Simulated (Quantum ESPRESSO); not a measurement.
## Magnetic state of GdNi2 from several starts: run 2, typed as antiferro +−++−−

Quantum ESPRESSO 7.5; PBE with U = 6 eV on Gd f (atomic projectors); plane waves with SSSP 1.3 efficiency PBE potentials, no spin-orbit coupling.

Contents of pw.in:

```
&CONTROL
  calculation = 'scf'
  prefix = 'pwscf'
  outdir = './tmp'
  pseudo_dir = './pseudo'
  disk_io = 'nowf'
/
&SYSTEM
  ibrav = 0
  celldm(1) = 8
  nat = 6
  ntyp = 4
  ecutwfc = 50
  ecutrho = 400
  nbnd = 67
  occupations = 'smearing'
  smearing = 'fd'
  degauss = 0.00367493
  nspin = 2
  starting_magnetization(1) = 0.3889
  starting_magnetization(2) = -0.3889
  starting_magnetization(3) = 0.0556
  starting_magnetization(4) = -0.0556
/
&ELECTRONS
  conv_thr = 1.2d-08
  electron_maxstep = 150
  mixing_beta = 0.3
/
ATOMIC_SPECIES
Gd1   157.2500 Gd.paw.z_18.atompaw.wentzcovitch.v1.2.upf
Gd2   157.2500 Gd.paw.z_18.atompaw.wentzcovitch.v1.2.upf
Ni1    58.6934 ni_pbe_v1.4.uspp.F.UPF
Ni2    58.6934 ni_pbe_v1.4.uspp.F.UPF
CELL_PARAMETERS alat
   0.0000000000000    0.8440167412923    0.8440167412923
   0.8440167412923    0.0000000000000    0.8440167412923
   0.8440167412923    0.8440167412923    0.0000000000000
ATOMIC_POSITIONS crystal
Gd1     0.0000000000    0.0000000000    0.0000000000
Gd2     0.2500000000    0.2500000000    0.2500000000
Ni1     0.6250000000    0.6250000000    0.6250000000
Ni1     0.1250000000    0.6250000000    0.6250000000
Ni2     0.6250000000    0.1250000000    0.6250000000
Ni2     0.6250000000    0.6250000000    0.1250000000
K_POINTS automatic
8 8 8 0 0 0
HUBBARD {atomic}
U Gd1-4f 6.0000
U Gd2-4f 6.0000
```

Command:

```
$ OMP_NUM_THREADS=1 mpirun -n 4 pw.x -nk 4 -in pw.in > pw.out
```

Before running it: what should come out for the spin moment in the atom's sphere?

By Hund's rule a half-filled 4f shell holds seven parallel spins, so Gd carries about 7 μB. Opposed moments of equal size cancel, so the cell has no net moment. Symmetry leaves 2 kinds of site among the 6 atoms, and equivalent atoms carry values of equal size.

Spin moment in the atom's sphere by atom:

```csv
atom,spin moment in the atom's sphere (μB)
Gd1,7.07
Gd2,-7.07
Ni3,0.00
Ni4,0.00
Ni5,0.00
Ni6,0.00
```

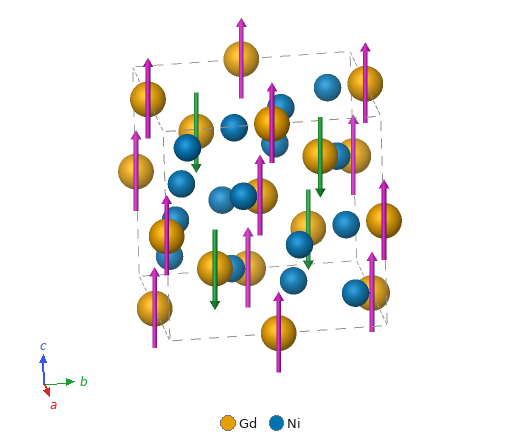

Spin moment in the atom's sphere as arrows, the longest 7.07 μB. Up and down stand for the sign. Arrows give size and sign along the axis of quantisation, drawn up and down the page. The two directions have two colours. Some periodic images of atoms are drawn too.

Read from the output:

* magnetization: 0 μB
* absolute magnetization: 14.43 μB
* final state: antiferromagnetic

The typed signs were not kept.

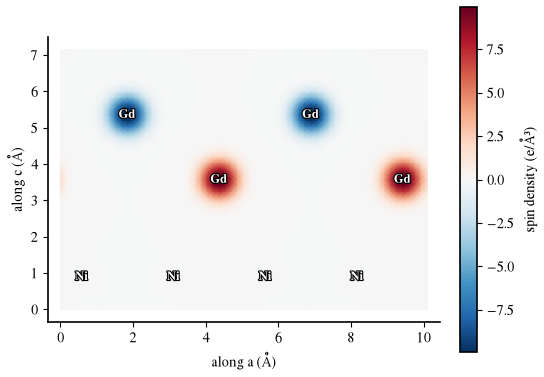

Spin density in the ac plane of a cell with a along [110], b along [-110] and c along [001] of the cube at fractional y = 0.000, with atoms of Gd and Ni within 0.2 Å of it. The map starts off the cell's origin, so that atoms lie inside it.

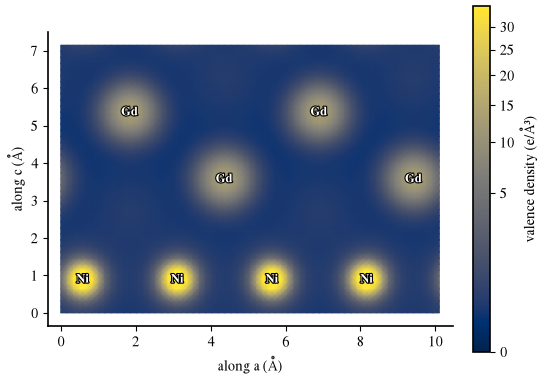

Valence density in the ac plane of a cell with a along [110], b along [-110] and c along [001] of the cube at fractional y = 0.000, with atoms of Gd and Ni within 0.2 Å of it. It is the smooth field of the valence electrons, not physical close to the nuclei. The colour scale is stretched toward low values.

Wall times in the study that this comes from, which may hold more runs than are used here (Quantum ESPRESSO's pw.x, SCF, GdNi2, 6 atoms, k-mesh 8×8×8, cutoff 680.3 eV), all on 4 MPI ranks of Arm Neoverse V1, shared host:

| level | runs | wall time |
| --- | --- | --- |
| PBE+U, spin-polarised | 2 | 5 to 14 min each |
| PBE+U | 1 | 3.9 min |

[Logs and program files are shortened in this print: banners, set-up blocks, solver, clock and traceback lines can be left out without a mark of their own.]

[Logs are printed without paths, hosts, clocks, repeated set-up lines and the standing remarks that a program may print on its own settings, such as how far it seeks lower states.]

[Hosts, paths, dates, database ids (printed as entryN), source tags and the programs' standing remarks are cut or masked in the printed files.]

[Where a cell is said to come from a database of computed structures, the database is the Materials Project.]
